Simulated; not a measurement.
# How the atoms sit in CaSi

CaSi in the orthorhombic space group Cmcm, a = 4.477 Å, b = 10.647 Å and c = 3.865 Å. The picture shows the structure after relaxing cell and atoms with PBEsol.

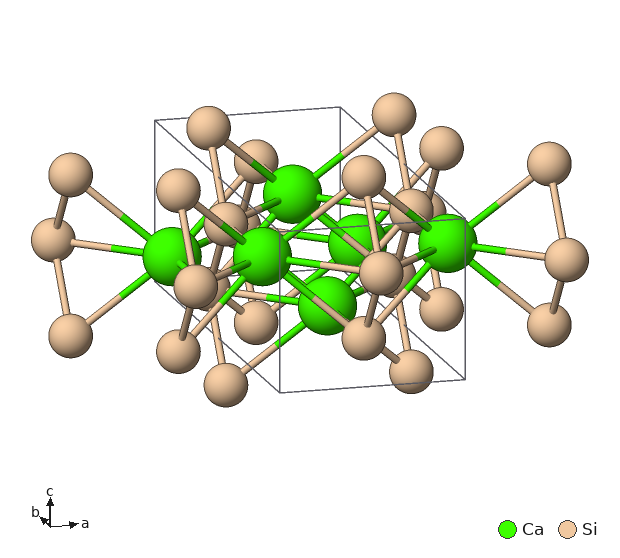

The frame is the conventional cell. Atoms beyond the cell are drawn where they complete the neighbours of those inside.

Each Ca has seven Si neighbours, 3.05–3.15 Å away. Each Si is bound to seven Ca and two Si. Taken together, the bonds run through the whole crystal in three dimensions.

The conventional cell holds 4 formula units in 184.2 Å³, which makes a density of 2.46 g/cm³.

Measured cost: 49 s on 1 thread of Arm Neoverse V2, shared host (cell relaxation, PBEsol, CaSi, 4 atoms, k-mesh 9×9×10, cutoff 420 eV).
